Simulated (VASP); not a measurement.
# CaSb2: structure and properties in VASP

What structure and properties does r2SCAN give CaSb2, and how near are they to the measured ones? The steps: relaxing cell and atoms (r2SCAN), density, ELF and potential (r2SCAN), band structure (r2SCAN), density of states (r2SCAN), zone-centre phonons (r2SCAN), bands along the symmetry lines (r2SCAN + SOC) and total energy, forces and stress (r2SCAN), changed input. The start is a computed cell from the Materials Project.

Method: r2SCAN; plane waves and PAW (Ca_sv, Sb), in the first sound run; inputs show where later runs differ, in VASP 6.6.1.

**Measured values to reproduce.**

“Superconductivity and Quantum Oscillations in Single Crystals of the Compensated Semimetal CaSb2” (2021, arxiv:2106.06175) reports for CaSb2, monoclinic, by powder XRD (crushed Sb-flux-grown crystals, 300 K): lattice constant a 4.7404 Å [measurement temperature not stated, presumably room temperature]; lattice constant b 4.1796 Å [measurement temperature not stated, presumably room temperature]; lattice constant c 9.0712 Å [measurement temperature not stated, presumably room temperature].

## 1. Starting point

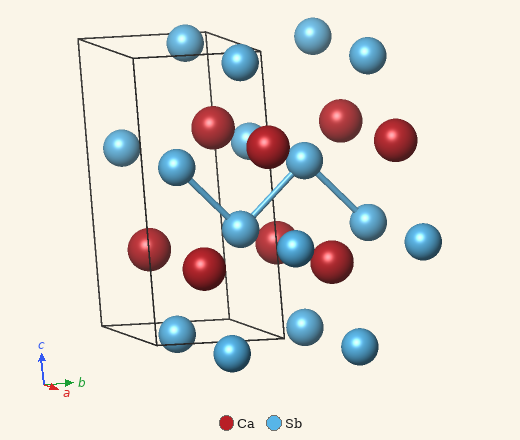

The starting structure, seen slightly off an axis (calcium red, antimony blue). 2×2×1 cells are drawn.

## 2. Relaxing cell and atoms (r2SCAN)

The start need not lie at this functional's minimum. ISIF = 3 frees volume, shape and positions, and EDIFFG sets the threshold on forces and stress at which the search stops. r2SCAN adds the kinetic-energy density, costs more than a GGA and is run with LASPH.

INCAR reads:

```
SYSTEM = CaSb2
PREC = Accurate
ENCUT = 400
EDIFF = 1E-06
NELM = 100
ISMEAR = 0
SIGMA = 0.05
LREAL = .FALSE.
ALGO = Normal
METAGGA = R2SCAN
LASPH = .TRUE.
NBANDS = 26
LORBIT = 11
LWAVE = .FALSE.
LCHARG = .FALSE.
KPAR = 4
IBRION = 2
NSW = 60
ISIF = 3
EDIFFG = -0.01
```

POSCAR reads:

```
CaSb2
1.0
    4.6967320623      0.0000000000      0.0000000000
    0.0000000000      4.2708039100      0.0000000000
   -2.0292980619      0.0000000000      8.7693030101
Ca Sb
2 4
Direct
    0.4092876500      0.2500000000      0.2877824600
    0.5907123500      0.7500000000      0.7122175400
    0.8003916700      0.2500000000      0.0194731400
    0.1996083300      0.7500000000      0.9805268600
    0.0499896000      0.2500000000      0.6169717100
    0.9500104000      0.7500000000      0.3830282900
```

KPOINTS reads:

```
Automatic mesh
0
Gamma
5 5 3
0 0 0
```

PAW data sets: Ca_sv and Sb (PBE family, release 64).

Started as:

```bash
> mpirun -np 4 vasp_std
```

The log of the run:

```text
[banner, memory and clock lines left out]
running    4 mpi-ranks, on    1 nodes
 distrk:  each k-point on    1 cores,    4 groups
 distr:  one band on    1 cores,    1 groups

 POSCAR found type information on POSCAR CaSb
 POSCAR found :  2 types and       6 ions
|                                                                             |
|               ----> ADVICE to this user running VASP <----                  |
|                                                                             |
|     You enforced a specific xc type in the INCAR file but a different       |
|     [... a line on the potential file left out ...]
|     I HOPE YOU KNOW WHAT YOU ARE DOING!                                     |
|                                                                             |

 LDA part: xc-table for (None), standard interpolation
 POSCAR, INCAR and KPOINTS ok, starting setup
 FFT: planning ... GRIDC
 FFT: planning ... GRID_SOFT
 FFT: planning ... GRID
 WAVECAR not read
 entering main loop
       N       E                     dE             d eps       ncg     rms          rms(c)
DAV:   1     0.170884312009E+03    0.17088E+03   -0.15416E+04  1248   0.113E+03
DAV:   2    -0.104740653663E+03   -0.27562E+03   -0.27189E+03  1384   0.313E+02
DAV:   3    -0.125543672676E+03   -0.20803E+02   -0.20586E+02  2066   0.686E+01
DAV:   4    -0.127185591884E+03   -0.16419E+01   -0.16315E+01  2056   0.159E+01
DAV:   5    -0.127259169964E+03   -0.73578E-01   -0.73560E-01  1856   0.296E+00    0.529E+00
DAV:   6    -0.121010906149E+03    0.62483E+01   -0.56665E+00  2016   0.118E+01    0.451E+00
DAV:   7    -0.121106126388E+03   -0.95220E-01   -0.39448E-01  1824   0.320E+00    0.274E+00
DAV:   8    -0.121135194926E+03   -0.29069E-01   -0.11941E-01  1938   0.225E+00    0.303E-01
DAV:   9    -0.121135503584E+03   -0.30866E-03   -0.56391E-03  1736   0.443E-01    0.995E-02
DAV:  10    -0.121135612379E+03   -0.10879E-03   -0.68494E-04  2124   0.119E-01    0.396E-02
DAV:  11    -0.121135649014E+03   -0.36635E-04   -0.93175E-05  2096   0.505E-02    0.192E-02
DAV:  12    -0.121135652385E+03   -0.33711E-05   -0.24994E-05  1726   0.314E-02    0.421E-03
DAV:  13    -0.121135653673E+03   -0.12887E-05   -0.16620E-06  1224   0.967E-03    0.220E-03
DAV:  14    -0.121135654076E+03   -0.40250E-06   -0.31782E-07   846   0.394E-03
   1 F= -.12113565E+03 E0= -.12113477E+03  d E =-.121136E+03
 curvature:   0.00 expect dE= 0.000E+00 dE for cont linesearch  0.000E+00
 trial: gam= 0.00000 g(F)=  0.460E-03 g(S)=  0.546E-03 ort = 0.000E+00 (trialstep = 0.100E+01)
 search vector abs. value=  0.101E-02
 bond charge predicted
       N       E                     dE             d eps       ncg     rms          rms(c)
DAV:   1    -0.121136813301E+03   -0.11596E-02   -0.44699E-02  1388   0.138E+00    0.131E-01
DAV:   2    -0.121136547484E+03    0.26582E-03   -0.14362E-03  1702   0.247E-01    0.794E-02
DAV:   3    -0.121136428243E+03    0.11924E-03   -0.35407E-04  1590   0.133E-01    0.101E-02
DAV:   4    -0.121136436036E+03   -0.77933E-05   -0.41174E-05  2056   0.326E-02    0.114E-02
DAV:   5    -0.121136438374E+03   -0.23379E-05   -0.15359E-06  1304   0.819E-03    0.692E-03
DAV:   6    -0.121136442626E+03   -0.42517E-05   -0.15460E-06  1160   0.917E-03    0.822E-04
DAV:   7    -0.121136443092E+03   -0.46634E-06   -0.18516E-07   774   0.344E-03
   2 F= -.12113644E+03 E0= -.12113554E+03  d E =-.789016E-03
[... from here on, the cycles between the ionic steps are left out ...]
   3 F= -.12113677E+03 E0= -.12113587E+03  d E =-.111612E-02
   4 F= -.12113678E+03 E0= -.12113588E+03  d E =-.112688E-02
   5 F= -.12113707E+03 E0= -.12113620E+03  d E =-.291360E-03
   6 F= -.12113707E+03 E0= -.12113620E+03  d E =-.291907E-03
   7 F= -.12113721E+03 E0= -.12113634E+03  d E =-.135342E-03
   8 F= -.12113732E+03 E0= -.12113646E+03  d E =-.249766E-03
   9 F= -.12113744E+03 E0= -.12113656E+03  d E =-.113598E-03
  10 F= -.12113771E+03 E0= -.12113678E+03  d E =-.390852E-03
  11 F= -.12113794E+03 E0= -.12113690E+03  d E =-.618845E-03
  12 F= -.12113807E+03 E0= -.12113700E+03  d E =-.125208E-03
  13 F= -.12113848E+03 E0= -.12113737E+03  d E =-.534774E-03
  14 F= -.12113946E+03 E0= -.12113840E+03  d E =-.152125E-02
  15 F= -.12114187E+03 E0= -.12114123E+03  d E =-.392750E-02
  16 F= -.12114075E+03 E0= -.12114019E+03  d E =-.280400E-02
  17 F= -.12114281E+03 E0= -.12114222E+03  d E =-.487029E-02
  18 F= -.12114285E+03 E0= -.12114225E+03  d E =-.490449E-02
  19 F= -.12114299E+03 E0= -.12114241E+03  d E =-.148289E-03
  20 F= -.12114332E+03 E0= -.12114274E+03  d E =-.469192E-03
  21 F= -.12114333E+03 E0= -.12114277E+03  d E =-.484481E-03
  22 F= -.12114343E+03 E0= -.12114286E+03  d E =-.586508E-03
  23 F= -.12114383E+03 E0= -.12114326E+03  d E =-.394964E-03
  24 F= -.12114493E+03 E0= -.12114436E+03  d E =-.149389E-02
  25 F= -.12114672E+03 E0= -.12114615E+03  d E =-.329141E-02
  26 F= -.12114871E+03 E0= -.12114810E+03  d E =-.527956E-02
  27 F= -.12114891E+03 E0= -.12114827E+03  d E =-.547329E-02
  28 F= -.12115000E+03 E0= -.12114936E+03  d E =-.109713E-02
  29 F= -.12115193E+03 E0= -.12115130E+03  d E =-.302019E-02
  30 F= -.12115213E+03 E0= -.12115156E+03  d E =-.322454E-02
  31 F= -.12115332E+03 E0= -.12115282E+03  d E =-.118782E-02
  32 F= -.12115451E+03 E0= -.12115420E+03  d E =-.238460E-02
  33 F= -.12115455E+03 E0= -.12115428E+03  d E =-.242397E-02
  34 F= -.12115526E+03 E0= -.12115509E+03  d E =-.708819E-03
  35 F= -.12115573E+03 E0= -.12115565E+03  d E =-.117423E-02
  36 F= -.12115574E+03 E0= -.12115567E+03  d E =-.118301E-02
  37 F= -.12115626E+03 E0= -.12115621E+03  d E =-.523899E-03
  38 F= -.12115673E+03 E0= -.12115669E+03  d E =-.988932E-03
  39 F= -.12115704E+03 E0= -.12115701E+03  d E =-.313390E-03
  40 F= -.12115748E+03 E0= -.12115743E+03  d E =-.756773E-03
  41 F= -.12115749E+03 E0= -.12115744E+03  d E =-.760357E-03
  42 F= -.12115762E+03 E0= -.12115757E+03  d E =-.130590E-03
  43 F= -.12115783E+03 E0= -.12115779E+03  d E =-.345867E-03
 curvature:  -2.32 expect dE=-0.718E-04 dE for cont linesearch -0.152E-04
 ZBRENT: extrapolating
 opt :   2.8268  next Energy=  -121.157849 (dE=-0.363E-03)
 bond charge predicted
       N       E                     dE             d eps       ncg     rms          rms(c)
DAV:   1    -0.121157841192E+03   -0.85049E-05   -0.14395E-02  1248   0.810E-01    0.462E-02
DAV:   2    -0.121157855756E+03   -0.14565E-04   -0.48778E-04  1602   0.159E-01    0.244E-02
DAV:   3    -0.121157848753E+03    0.70030E-05   -0.25195E-05  1930   0.322E-02    0.691E-03
DAV:   4    -0.121157848492E+03    0.26121E-06   -0.29667E-06  1346   0.109E-02
  44 F= -.12115785E+03 E0= -.12115781E+03  d E =-.361922E-03
 curvature:  -2.55 expect dE=-0.747E-04 dE for cont linesearch -0.386E-07
 trial: gam= 0.11832 g(F)=  0.149E-04 g(S)=  0.144E-04 ort =-0.265E-05 (trialstep = 0.101E+01)
 search vector abs. value=  0.351E-04
 reached required accuracy - stopping structural energy minimisation
```

Run time: 29 min. Hardware: 4 MPI ranks of AMD EPYC 7R43, shared host; peak memory 1 GiB; 1.9 h of CPU time.

The logs omit lines about the potential files and the build; timing stands in the text.

OUTCAR, selected parts (step 2):

```text
ion  position               nearest neighbor table
   1  0.409  0.250  0.288-   6 3.28   6 3.28   6 3.28   6 3.28   3 3.30   3 3.35   4 3.46   4 3.46

  LATTYP: Found a simple monoclinic cell.
 ALAT       =     4.6967320623
 B/A-ratio  =     0.9093139343
 C/A-ratio  =     1.9164474679
 COS(beta)  =    -0.2254515035

 Subroutine GETGRP returns: Found  4 space group operations
 (whereof  2 operations were pure point group operations)

The static configuration has the point symmetry S_2 .
 The point group associated with its full space group is C_2h.

 Found     24 irreducible k-points:

   k-points           NKPTS =     24   k-points in BZ     NKDIM =     24   number of bands    NBANDS=     26

   dimension x,y,z NGX =    32 NGY =   28 NGZ =   60
   dimension x,y,z NGXF=    64 NGYF=   56 NGZF=  120

   ENCUT  =  400.0 eV  29.40 Ry    5.42 a.u.   7.66  6.96 14.68*2*pi/ulx,y,z

   NELECT =      40.0000    total number of electrons

 k-points in reciprocal lattice and weights: Automatic mesh
   0.00000000  0.00000000  0.00000000       0.013
   0.20000000  0.00000000  0.00000000       0.027
   0.40000000  0.00000000  0.00000000       0.027
   0.00000000  0.20000000  0.00000000       0.027
   0.20000000  0.20000000  0.00000000       0.053
   0.40000000  0.20000000  0.00000000       0.053
   0.00000000  0.40000000  0.00000000       0.027
   0.20000000  0.40000000  0.00000000       0.053
   0.40000000  0.40000000  0.00000000       0.053
[...]
-0.40000000  0.40000000  0.33333333       0.053
  -0.20000000  0.40000000  0.33333333       0.053

 average (electrostatic) potential at core
       1 -48.2333       2 -48.2333       3 -91.6885       4 -91.6885       5 -91.6270
       6 -91.6270

 E-fermi :   6.3297

 k-point     1 :       0.0000    0.0000    0.0000
  band No.  band energies     occupation
    ...
     16       3.5902      2.00000
     17       3.6188      2.00000
     18       3.7989      2.00000
     19       5.4637      2.00000
     20       6.2328      1.99386
     21       6.6688      0.00000
     22       7.3385      0.00000
     23       7.3494      0.00000
     24       8.1533      0.00000
     25       8.6075      0.00000
    ...

 k-point     2 :       0.2000    0.0000    0.0000
  band No.  band energies     occupation
    ...
     16       3.6381      2.00000
     17       3.8957      2.00000
     18       3.9263      2.00000
     19       5.0508      2.00000
     20       6.0725      2.00000
     21       6.7409      0.00000
     22       6.8678      0.00000
     23       7.6773      0.00000
     24       8.2554      0.00000
     25       8.6711      0.00000
    ...

 k-point     3 :       0.4000    0.0000    0.0000
  band No.  band energies     occupation
    ...
     17       3.9709      2.00000
     18       4.3058      2.00000
     19       5.2399      2.00000
     20       6.2016      1.99971
     21       6.2406      1.98824
     22       6.7777      0.00000
     23       7.2911      0.00000
     24       7.5174      0.00000
     25       8.8472      0.00000
     26       9.1643      0.00000

  Total        0.0270243     -0.0119703      0.0117136      0.0000000      0.0000000      0.0196927
  in kB        0.2451214     -0.1085752      0.1062468      0.0000000      0.0000000      0.1786204
  external PRESSURE =       0.0809310 kB  Pullay stress =       0.0000000 kB

  energy-cutoff  :      400.00
  volume of cell :      176.64
      direct lattice vectors                 reciprocal lattice vectors
     4.741683777  0.000000000 -0.126346993     0.212367478  0.000000000  0.055240144
     0.000000000  4.266320645  0.000000000     0.000000000  0.234394009  0.000000000
    -2.287099710  0.000000000  8.792620121     0.003051649  0.000000000  0.114525524

 POSITION                                       TOTAL-FORCE (eV/Angst)
 -----------------------------------------------------------------------------------
      1.43472      1.06658      2.46922         0.003348     -0.000000     -0.002449
      1.01986      3.19974      6.19706        -0.003348      0.000000      0.002449
      3.78360      1.06658      0.09417        -0.005661      0.000000      0.005905
     -1.32901      3.19974      8.57211         0.005661      0.000000     -0.005905
     -1.33117      1.06658      5.40897        -0.000628      0.000000     -0.008380
      3.78575      3.19974      3.25731         0.000628     -0.000000      0.008380
 -----------------------------------------------------------------------------------
    total drift:                                0.000000     -0.000000      0.000000

  FREE ENERGIE OF THE ION-ELECTRON SYSTEM (eV)
  ---------------------------------------------------
  free  energy   TOTEN  =      -121.1578484919 eV

  energy  without entropy=     -121.1577646894  energy(sigma->0) =     -121.15780659

 reached required accuracy - stopping structural energy minimisation

 total charge
# of ion       s       p       d       tot
------------------------------------------
    1        2.024   5.841   0.243   8.108
    2        2.024   5.841   0.243   8.108
    3        1.164   1.235   0.028   2.427
    4        1.164   1.235   0.028   2.427
    5        1.156   1.268   0.025   2.449
    6        1.156   1.268   0.025   2.449
--------------------------------------------------
tot          8.688  16.689   0.591  25.968

[... 3 further parts left out ...]
```

The k-mesh is coarse for a metal. The PAW data sets were made with PBE, which is usual practice but a small mismatch for other functionals. The run keeps the 4 symmetry operations of its start, so it cannot find a distortion of lower symmetry.

Relaxation path (22 of 44):

| step | energy less that of the first step (eV) | largest force (eV/Å) | pressure (GPa) | volume (Å³) |
| --- | --- | --- | --- | --- |
| 1 | 0.0000 | 0.0527 | -0.04 | 175.90 |
| 3 | -0.0011 | 0.0225 | 0.09 | 175.57 |
| 5 | -0.0014 | 0.0203 | -0.04 | 176.05 |
| 7 | -0.0016 | 0.0169 | -0.02 | 175.98 |
| 9 | -0.0018 | 0.0303 | 0.00 | 175.88 |
| 11 | -0.0023 | 0.0281 | 0.00 | 175.67 |
| 13 | -0.0028 | 0.0326 | 0.00 | 175.58 |
| 15 | -0.0062 | 0.0947 | -0.01 | 175.19 |
| 17 | -0.0072 | 0.1120 | -0.01 | 175.00 |
| 19 | -0.0073 | 0.1173 | -0.01 | 174.92 |
| 21 | -0.0077 | 0.1254 | 0.03 | 174.67 |
| 24 | -0.0093 | 0.1107 | 0.05 | 174.77 |
| 26 | -0.0131 | 0.0681 | 0.20 | 174.82 |
| 28 | -0.0143 | 0.0709 | 0.16 | 175.23 |
| 30 | -0.0165 | 0.0673 | -0.20 | 176.94 |
| 32 | -0.0189 | 0.0488 | -0.04 | 176.66 |
| 34 | -0.0196 | 0.0374 | 0.01 | 176.50 |
| 36 | -0.0201 | 0.0442 | 0.05 | 176.31 |
| 38 | -0.0211 | 0.0515 | -0.14 | 176.96 |
| 40 | -0.0218 | 0.0260 | 0.02 | 176.51 |
| 42 | -0.0220 | 0.0226 | 0.02 | 176.52 |
| 44 | -0.0222 | 0.0084 | 0.01 | 176.64 |

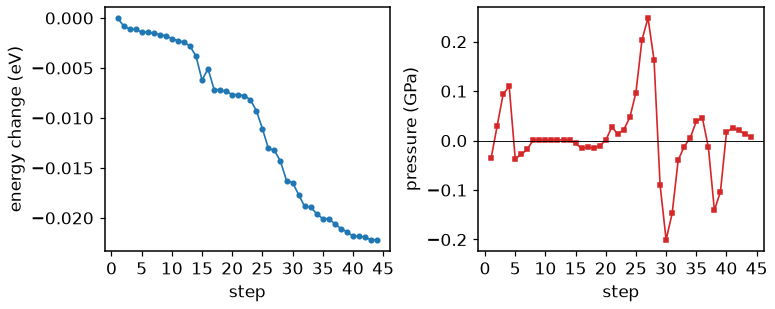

Energy and pressure along the relaxation.

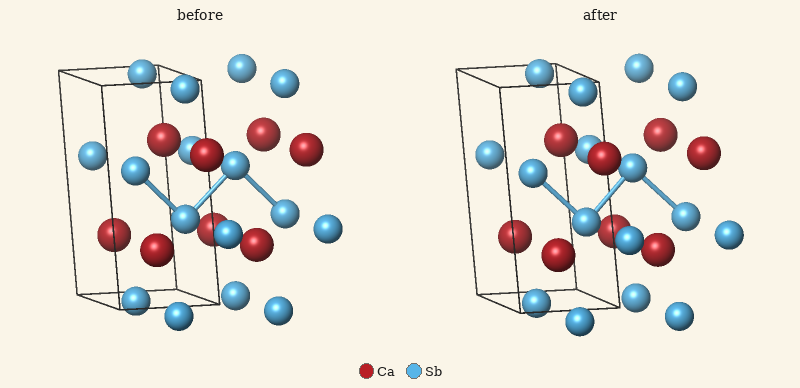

The structure before and after the relaxation, drawn at the same scale.

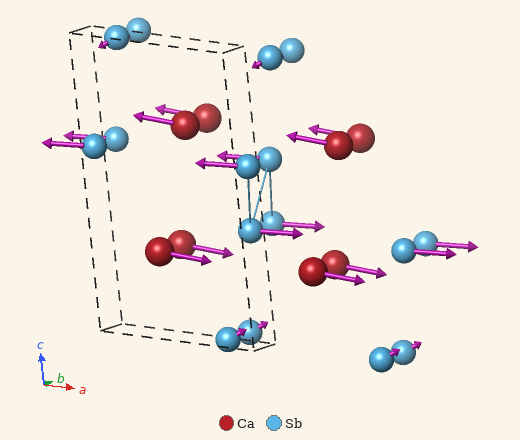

Displacements in the relaxation, exaggerated, measured against the changing cell; the longest in the cell stands for 0.16 Å. 2×2×1 cells are drawn.

| cell as run | before | after | change |
| --- | --- | --- | --- |
| a (Å) | 4.697 | 4.743 | +1.0 % |
| b (Å) | 4.271 | 4.266 | -0.1 % |
| c (Å) | 9.001 | 9.085 | +0.9 % |
| β (°) | 103.03 | 106.11 | +3.0 % |
| volume (Å³/atom) | 29.32 | 29.44 | +0.4 % |

The atoms that moved most (Å, as changes of fractional coordinates times the final cell):

| atom | dx | dy | dz | length |
| --- | --- | --- | --- | --- |
| Sb5 | -0.157 | 0.000 | -0.010 | 0.157 |
| Sb6 | 0.157 | 0.000 | 0.010 | 0.157 |
| Ca1 | 0.152 | 0.000 | -0.009 | 0.152 |
| Ca2 | -0.152 | 0.000 | 0.009 | 0.152 |
| Sb4 | -0.033 | 0.000 | -0.024 | 0.041 |
| Sb3 | 0.033 | 0.000 | 0.024 | 0.041 |

Final coordinates:

```cif
data_structure
_symmetry_space_group_name_H-M 'P 1'
_symmetry_Int_Tables_number 1
_cell_length_a 4.7434
_cell_length_b 4.2663
_cell_length_c 9.0852
_cell_angle_alpha 90.000
_cell_angle_beta 106.107
_cell_angle_gamma 90.000
_cell_volume 176.64
loop_
_atom_site_label
_atom_site_type_symbol
_atom_site_fract_x
_atom_site_fract_y
_atom_site_fract_z
_atom_site_occupancy
Ca1 Ca 0.44109 0.25000 0.28717 1
Ca2 Ca 0.55891 0.75000 0.71283 1
Sb3 Sb 0.80871 0.25000 0.02233 1
Sb4 Sb 0.19129 0.75000 0.97767 1
Sb5 Sb 0.01610 0.25000 0.61540 1
Sb6 Sb 0.98390 0.75000 0.38460 1
```

This step gave:

| Item | Value |
| --- | --- |
| electrons | 40 |
| bands | 26 |
| irreducible k-points | 24 |
| symmetry operations | 4 |
| free energy (TOTEN) | -121.1578 eV |
| Fermi energy | 6.330 eV |
| pressure | 0.008093 GPa |
| metallic | yes |
| SCF cycles over all ionic steps | 271 |

It ends with a largest force of 0.008 eV/Å and a pressure of 0.01 GPa.

(Continued in part 2 of 5.)

[Lines on the potential files, build, host, timing and source positions are cut from VASP's logs without a mark.]

[Logs are printed without paths, hosts, clocks, repeated set-up lines and the standing remarks that a program may print on its own settings, such as how far it seeks lower states.]

[Hosts, paths, dates, database ids (printed as entryN), source tags and the programs' standing remarks are cut or masked in the printed files.]

[A measured line is paired with the nearest computed mode of its activity, which favours agreement.]

[In band tables of VASP the shares of atoms and orbitals are scaled to a sum of 1 inside the atoms' spheres.]
